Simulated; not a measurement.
**Run report: Zr16O32F, single-point calculation (part 1 of 2)**

The run: single-point calculation of Zr16O32F (defect cell, 49 atoms in the cell). Method and program: DFT PBE, scalar-relativistic, plane waves, PAW, spin-polarised.

The structure derives from an entry of the Crystallography Open Database.

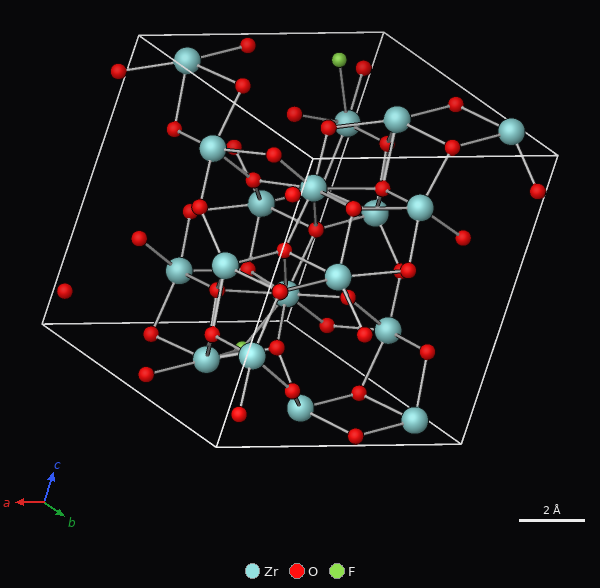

*The input geometry (ball-and-stick view of the cell of the calculation, seen at an oblique angle). An atom can appear more than once, as a periodic image.*

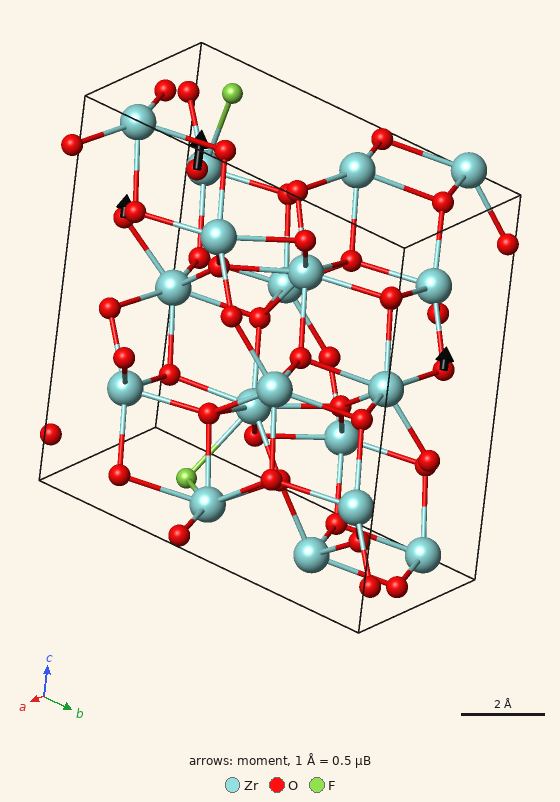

*Magnetic moments of the sites as black arrows (ball-and-stick view of the cell of the calculation, seen slightly off an axis); small moments hardly show. The run is collinear, so the axis drawn is arbitrary.*

Site moments: O35 (0.50 μB); O47 (0.30 μB); F49 (0.07 μB). They are counted near the atoms and needn't add up to the moment of the cell. Atoms are counted from 1 in the order of the input.

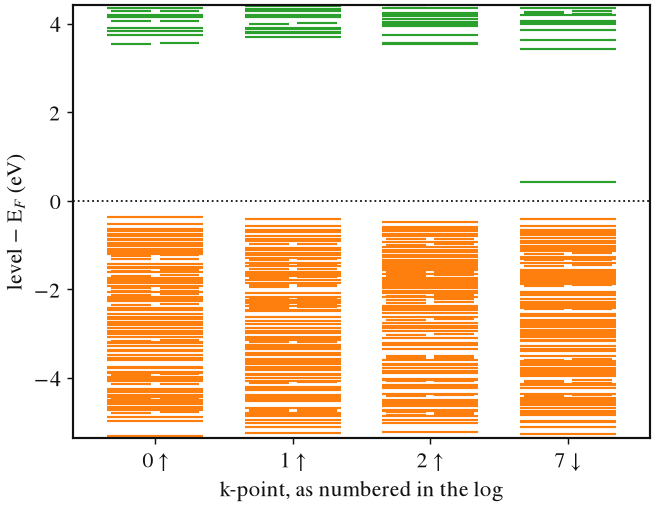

*Kohn–Sham levels near the Fermi level (dotted) at the few k-points that the log prints; levels within 0.02 eV of each other stand side by side.*

Among these points the highest filled and lowest empty levels are 0.78 eV apart; the gap on the full mesh, 0.71 eV, has an edge at a point that isn't printed.

The input and output of the run follow.

Input:
```yaml
crystal:
  lattice:
    - [4.300938, -5.2023, 5.255159]
    - [-4.300938, -5.2023, -5.255159]
    - [5.996462, 5.2023, -5.255159]
  atoms:
    - { symbol: Zr, position: [0.1119211688, 0.8741729136, 0.0296207861] }
    - { symbol: Zr, position: [0.1155710204, 0.3736734163, 0.5334799182] }
    - { symbol: Zr, position: [0.6151553164, 0.382204876, 0.0357643606] }
    - { symbol: Zr, position: [0.6205841928, 0.8714373678, 0.5303048762] }
    - { symbol: Zr, position: [0.5875619848, 0.5815726255, 0.7143432575] }
    - { symbol: Zr, position: [0.5887897695, 0.0886832768, 0.2175457386] }
    - { symbol: Zr, position: [0.0992177298, 0.0848293293, 0.7211710232] }
    - { symbol: Zr, position: [0.0899802851, 0.5861646055, 0.2177346135] }
    - { symbol: Zr, position: [0.3778016417, 0.1264578783, 0.4646992993] }
    - { symbol: Zr, position: [0.3832451432, 0.6321838828, 0.9714955674] }
    - { symbol: Zr, position: [0.8827484636, 0.6270480693, 0.4687553571] }
    - { symbol: Zr, position: [0.8777659892, 0.1265151709, 0.9645261347] }
    - { symbol: Zr, position: [0.9077699706, 0.4155955728, 0.7843898036] }
    - { symbol: Zr, position: [0.9046419395, 0.9172087887, 0.2796045129] }
    - { symbol: Zr, position: [0.4122844078, 0.9090849836, 0.784097004], spin: -0.01 }
    - { symbol: Zr, position: [0.4054394133, 0.4140161583, 0.2744768302] }
    - { symbol: O, position: [0.3401585214, 0.8828876964, 0.981443256] }
    - { symbol: O, position: [0.3436908831, 0.3821244539, 0.4825267239] }
    - { symbol: O, position: [0.8417293741, 0.3828020707, 0.9867778326] }
    - { symbol: O, position: [0.8521633417, 0.8864558223, 0.4888163778], spin: 0.01 }
    - { symbol: O, position: [0.1414161323, 0.8600833785, 0.2611024604] }
    - { symbol: O, position: [0.1515649156, 0.3608761866, 0.7696960835] }
    - { symbol: O, position: [0.6525102787, 0.3662383203, 0.2707741186] }
    - { symbol: O, position: [0.6421706976, 0.8606563958, 0.7631150707] }
    - { symbol: O, position: [0.1457243089, 0.1173817667, 0.5067775384], spin: 0.01 }
    - { symbol: O, position: [0.1524766267, 0.6195310468, 0.0155142505] }
    - { symbol: O, position: [0.654375978, 0.6186364645, 0.5154892908] }
    - { symbol: O, position: [0.644667182, 0.1200503999, 0.012177012] }
    - { symbol: O, position: [0.3527350469, 0.1384524277, 0.2400749271], spin: 0.01 }
    - { symbol: O, position: [0.3508718223, 0.6356331142, 0.7329455989] }
    - { symbol: O, position: [0.8535495283, 0.6406691628, 0.2356427281], spin: 0.01 }
    - { symbol: O, position: [0.8484813092, 0.1403019406, 0.7325866409] }
    - { symbol: O, position: [0.8632693706, 0.658686953, 0.8653758429] }
    - { symbol: O, position: [0.8635723643, 0.163925419, 0.3644492947] }
    - { symbol: O, position: [0.3952318884, 0.1607103634, 0.7885646318], spin: 0.5 }
    - { symbol: O, position: [0.3650207866, 0.6599269903, 0.3667963965], spin: 0.03 }
    - { symbol: O, position: [0.5513077258, 0.5157722417, 0.8946387705] }
    - { symbol: O, position: [0.5460271461, 0.0003581748, 0.3847911933], spin: 0.02 }
    - { symbol: O, position: [0.0212257877, -0.0140367283, 0.8693151589] }
    - { symbol: O, position: [0.0478805221, 0.5064174496, 0.3887087107] }
    - { symbol: O, position: [0.6286396643, 0.3362524031, 0.6381091253] }
    - { symbol: O, position: [0.6336452819, 0.8510548807, 0.1278203117] }
    - { symbol: O, position: [0.1344175508, 0.8409038974, 0.647457356] }
    - { symbol: O, position: [0.1298017788, 0.3399566419, 0.1306367334] }
    - { symbol: O, position: [0.952556873, 0.496583696, 0.6166548249] }
    - { symbol: O, position: [0.9546353068, 1.0034059677, 0.1148824397] }
    - { symbol: O, position: [0.4320537837, 0.9739423124, 0.5948425216], spin: 0.3 }
    - { symbol: O, position: [0.4853277286, 0.5445036183, 0.1449300997] }
    - { symbol: F, position: [0.3388554521, 0.2202080537, 1.0019152642], spin: 0.07 }
magnetization:
  spin_polarized: true
basis:
  ecutwfc: 420
  fft_grid_basis: typed
kpoints:
  mp_grid: { grid: [2, 2, 2] }
hamiltonian:
  xc: pbe
  pseudopotentials: { kind: paw }
scf:
  occupations: { method: gaussian, width: 0.05 }
  n_extra_bands: 18
output:
  forces: true
  stress: false
  eigenvalues: true
  bader: false
  write_density: false
  volumetric_format: npy
  populations: true
  band_densities:
    - { e_range: [-0.96, -0.35] }
    - { e_range: [0.35, 0.96] }
    - { e_range: [0.33, 0.45] }
  dos:
    e_range: [-30, 8]
    de: 0.02
    method: { smearing: { sigma: 0.03, scheme: gaussian } }
    projected: { site_lists: { F: [F], O: [O], Zr: [Zr] } }
checkpoint:
  read: start.run
  write: ck
  compress: false
  write_wavefunctions: false
  write_every: 100000
```

Launch command:
```bash
dft run input.yaml --threads 4 --pin off --max-ram 10240MiB --backend cpu --events-out ev --progress --plain --runs-dir out
```

The program's output:
```
Warning: the band count 214 (scf.n_extra_bands) hosts the net moment |M| = 0.9500 μB (N_el = 391) but caps the reachable moment at 2·n_bands − N_el = 37.0000 μB, below the 245 bands that the automatic rule leaves for it — a moment growing past the seed, or the majority channel's smearing tail, pins there with fewer empty majority states than that count leaves; raise or omit scf.n_extra_bands unless the cap is intended
Warning: checkpoint.read: spin seed differs: saved 62e24e58470a…, current 5ad7b5bce426…; the loaded state replaces the seed-built initial guess (but the starting_ns of a DFT+U solve that opens without the state's occupation matrices), so the run may converge into the producing seed's basin, or, where the symmetry group that follows from this deck's starting moments and starting_ns does not hold the saved magnetisation, lose that magnetisation at its first build. Where atoms have moved since the state was saved, this difference can also decide whether moments are moved with them. A self-consistent run of this deck without the state starts from its starting moments and, under a DFT+U term, its starting_ns
scf.n_extra_bands = 18 over 196 filled bands (N_el = 391.0): the run solves 214 bands
Engine: dft, aarch64-unknown-linux-gnu
Pseudopotentials: kind: paw
Pseudopotential: Zr, paw, valence charge 12, recommended cutoff 420 eV (normal), Zr.paw
Pseudopotential: O, paw, valence charge 6, recommended cutoff 420 eV (normal), O.paw
Pseudopotential: F, paw, valence charge 7, recommended cutoff 420 eV (normal), F.paw
Functional definition: PBE
  parameter kappa = 0.804
  parameter beta = 0.06672455060314922
  exchange = pbe_x(kappa = kappa, mu = beta*pi^2/3)
  correlation = pbe_c(beta = beta)
Crystal: 49 atoms, lattice volume = 563.039 Å³
Basis set: ecut = 420 eV, 11017 PW (Γ), exchange–correlation on 120×120×128 points (8 copies of the dense FFT grid, shifted against one another)
Bands: 214, of which v1, the nominal top of the filled ones, is band 196 counted from 1 (195 counted from 0)
Symmetry: 1 space group operations
Space group: P1 (ITA 1), of the structure as read, at distance tolerance 8.3e-5 Å
Magnetic group: BNS 1.1 (UNI 1), of the structure as read, at distance tolerance 8.3e-5 Å
k-points: 8
Non-local potential: Zr, projectors of the file, l = 0: 3, l = 1: 2, l = 2: 2, l = 3: 2
Non-local potential: O, projectors of the file, l = 0: 2, l = 1: 2, l = 2: 1
Non-local potential: F, projectors of the file, l = 0: 2, l = 1: 2, l = 2: 1
PAW form: soft (Blöchl's): semilocal exchange-correlation on the pseudo side does not see the compensation charge
PAW one-centre angular grid: Zr, 590 points (default); XC on 64 Gauss nodes
PAW one-centre angular grid: O, 110 points (default); XC on 64 Gauss nodes
PAW one-centre angular grid: F, 110 points (default); XC on 64 Gauss nodes
Initial density: read from a saved state, or passed on in memory by an earlier SCF of this step, an earlier step, the calling program or the single point that the run made first
Stability of the state it starts from, as read at its close in the collinear treatment: not read negative (Ritz values of 1 − χ₀K, real part plus size of imaginary part, from 0.96 to 0.99, by its mixing steps under no symmetry); its run was given moments
Starting moments: Σ|m| = 0.97 μB on 10 of 49 sites; this step starts from the density that it was given
Initial wavefunctions: pseudopotential atomic-orbital guess
Functional: x = pbe(κ = 0.804, μ = 0.2195149727645171), c = pbe(β = 0.06672455060314922)
iter 1 solved again at ethr=7.61e-9 eV; its pass at ethr=3.10e-3 eV (dr2=2.98e-5 eV) is discarded
SCF iter   1: F=—  HF=-85989.759457 eV  |F-HF|=—  |Δ(HF+E_count)|=         —  Δρ=1.72e-6 (↑1.02e-6 ↓1.72e-6)  dr2=3.28e-8  dr2_m=1.94e-9  M=1.000 μB ∫|m|=1.121 μB  β_m=0.30  ethr=7.61e-9  ⟨swp⟩=4.6  Hψ=25368  notcnv=0
preconditioner: auto → Resta (q_TF=auto, 2.567 Å⁻¹)  ε∞=4.6  [insulator: Δε(μ)=0.712 eV  Ē_g=15.692 eV  σ=0.050 eV  W_gap=1.00  n_scr=160 (ndim 8)  ℏωp=29.7 eV  f_vac=0.020  D(μ)=0.00/eV (n_scr^D=0)  ε∞_Penn≈4.6]
spin=Collinear: Resta preconditioning applied to the charge; magnetization (m = ρ↑ − ρ↓) channel mixes plain (no charge-response kernel on spin).
SCF iter   2: F=-85989.759455 eV  HF=-85989.759455 eV  |F-HF|=6.46e-9  |Δ(HF+E_count)|=   1.25e-6  Δρ=7.01e-7 (↑5.86e-7 ↓7.01e-7)  dr2=7.96e-9  dr2_m=3.25e-10  M=1.000 μB ∫|m|=1.121 μB  ethr=8.39e-12  ⟨swp⟩=7.8  Hψ=11113  notcnv=0
SCF 1 converged in 2 iterations: F = -85989.759455 eV  dr2 = 7.96e-9
  greatest PAW one-centre occupation: 0.995 electrons in one spin orbital (limit 2), on the Zr atom at site 14 (counted from 0), in its partial waves of l = 0
NSCF: frozen V_eff on 8 k-points
SCF converged after 2 iterations
Magnetization: 1.0000 μB (196.0000 up, 195.0000 down)
Absolute magnetization: 1.1217 μB (∫|ρ↑−ρ↓|, with the PAW one-centre terms)
Spin contamination: 0.0046 ħ² per cell (⟨S²⟩ above its minimum at these occupations)
Per-site moments (μB) at R_I (Å): [(-1.3277965868743847e-5, 0.8433426975677454), (-0.00013697612117171624, 0.8445222753306272), (0.0006509886977231763, 0.8418207809985222), (0.002827339747537636, 0.8482387142171349), (-0.00015641786582854444, 0.8498855513238612), (8.315570983573251e-5, 0.8471466849644126), (-0.0012533336397178704, 0.851660887012554), (-0.00024494394410592356, 0.8474675555311475), (-0.0030255984675253158, 0.8449824532357688), (-3.5650951469730646e-5, 0.8390236792189509), (-0.00026736654111102995, 0.8551732475780304), (-3.4794352376440787e-6, 0.847144400468576), (-5.4413152528486114e-5, 0.8411789321569495), (0.00019487119971690146, 0.8468052788265539), (-0.00681532818398151, 0.8550486679435471), (0.0015771706689820216, 0.8484022880132236), (0.0011100350935364619, 0.8855536507542594), (0.00032089180880655094, 0.8912819552624273), (0.002077358957950662, 0.885852366116805), (0.007817855007141366, 0.8799984503440558), (0.0022117457505327685, 0.8836996967817001), (0.0014308411504211315, 0.8863305610989588), (7.447028057370386e-5, 0.8823864836122302), (-0.00010856520668202394, 0.8954134075451924), (0.009341229305110377, 0.8812952493223264), (0.0005458413306623886, 0.8835791665308296), (0.0010497304304321665, 0.8830798575631377), (-0.00040714110669067574, 0.881305771996239), (0.005855263310855285, 0.8703526810589087), (0.00021149817469351246, 0.8709285971586755), (0.005842728995468275, 0.8924424288328642), (0.002060246628710914, 0.8776898201858112), (0.0005589105223130267, 0.8433426975677454), (0.0026196890441729163, 0.8445222753306272), (0.49763349445803673, 0.9006840250234677), (0.031063540614734902, 0.8504898897469609), (0.002662357238386225, 0.8418207809985222), (0.015340156032166841, 0.8482387142171349), (0.0002687577169435964, 0.851660887012554), (0.0005609779566961202, 0.8474675555311475), (0.0011883173528584733, 0.8449824532357688), (0.0005957767146400096, 0.8469844133048564), (0.004046425001880878, 0.8550486679435471), (0.0034801823696990783, 0.8478796361439205), (0.0008079665308496517, 0.8411789321569495), (0.0004954273294724492, 0.8468052788265539), (0.2951494167679738, 0.8615167196505279), (0.003090264520710793, 0.8390236792189509), (0.06573796652474073, 0.9036861535375511)]
Free energy (F): -85989.759455 eV
Harris-Foulkes:  -85989.759455 eV  (|F-HF|=6.46e-9)
Internal energy: -85989.759455 eV  (E = F + TS)
E sigma→0 (E₀):  -85989.759455 eV
Fermi energy:    10.990155 eV
--- Per-component energies (eV) ---
  E_band       = -1389.054664
  E_kinetic    = 11209.120073
  E_local      = -20359.655520  (includes V_loc(G=0)·N_el)
  E_nonlocal   = 2817.595122
  E_hartree    = 6817.227955
  E_xc         = -5068.414986
  E_vxc        = -6223.457336  (∫ρ·V_xc dr)
  E_paw        = -52503.619936  (= ΣΔE_a)
  E_vpaw       = -2467.197696  (= ΣTr[D̂ρ^β])
  E_aug_tail   = 0.081656  (compensation charges beyond the density's cutoff)
  E_ewald      = -28902.093820
  E_smearing   = -0.000000  (= −TS)
  E_closure    = -0.000000  (closes the sum)
  Σ components = -85989.759455   (vs F -85989.759455, Δ=0.00e0)
--- Forces (eV/Å), atoms counted from 1 ---
  atom   1  Zr     0.00317130     0.01176872    -0.00004593
  atom   2  Zr    -0.00006394     0.00461238    -0.00182529
  atom   3  Zr     0.00376281    -0.01425028     0.00824518
  atom   4  Zr     0.01079079    -0.01508623     0.01962378
  atom   5  Zr     0.00390937     0.00712037     0.01285726
  atom   6  Zr     0.01341029     0.00085187     0.00208694
  atom   7  Zr    -0.01745471     0.01208170     0.01148902
  atom   8  Zr    -0.00311338     0.00400831    -0.00841166
  atom   9  Zr     0.00321869    -0.01708140    -0.00051445
  atom  10  Zr    -0.00514243    -0.00817089     0.00591593
  atom  11  Zr     0.00153539    -0.00623628    -0.01293624
  atom  12  Zr    -0.00859539     0.00269605    -0.00778932
  atom  13  Zr    -0.01090043     0.00114827    -0.00202923
  atom  14  Zr     0.00426390     0.00807125    -0.00575306
  atom  15  Zr     0.01572618     0.00002498     0.00668100
  atom  16  Zr     0.01209537     0.00241742    -0.00785501
  atom  17  O     -0.00140135    -0.00832482     0.01049277
  atom  18  O      0.00262045     0.01627657    -0.00558045
  atom  19  O      0.01183602    -0.00963318     0.01378768
  atom  20  O     -0.00988397     0.00605083     0.01083487
  atom  21  O      0.00293686    -0.01155083    -0.01137851
  atom  22  O      0.00957439     0.01261207     0.00777422
  atom  23  O     -0.00025853    -0.00948980    -0.01384453
  atom  24  O     -0.00283908    -0.01106763     0.00682785
  atom  25  O      0.00333316    -0.00448525     0.00825685
  atom  26  O      0.00156553    -0.00005656     0.00857611
  atom  27  O      0.00606092    -0.00714588    -0.00226115
  atom  28  O      0.00059474     0.01030438     0.01050501
  atom  29  O     -0.00584264     0.00765051    -0.00615694
  atom  30  O     -0.00019942     0.00148070     0.00134845
  atom  31  O      0.00187498     0.00596943    -0.01257508
  atom  32  O      0.00405326    -0.00325122    -0.01554880
  atom  33  O     -0.00588924    -0.00307424     0.00079618
  atom  34  O     -0.00153913    -0.00799563    -0.00287188
  atom  35  O     -0.01108890     0.01131930     0.00885200
  atom  36  O     -0.00627175    -0.00525952    -0.00879014
  atom  37  O     -0.01089484    -0.00462402     0.00199397
  atom  38  O      0.00077927     0.00546885    -0.00671303
  atom  39  O      0.01036021    -0.01624769    -0.00323548
  atom  40  O      0.00342921     0.00132455    -0.00443946
  atom  41  O     -0.00063486     0.00636982     0.00071191
  atom  42  O     -0.00966846     0.00263920    -0.00426344
  atom  43  O      0.00916324    -0.00703300    -0.00063089
  atom  44  O     -0.00847219     0.00261088     0.00600254
  atom  45  O     -0.00631490    -0.00116755    -0.00164996
```

The run behind this (49 atoms in its input, 2 SCF iterations) took 4.3 min of wall time on 4 threads of Arm Neoverse V1, with a peak memory of 3.6 GiB. The machine was shared, so the time is rough. The program was a development build.
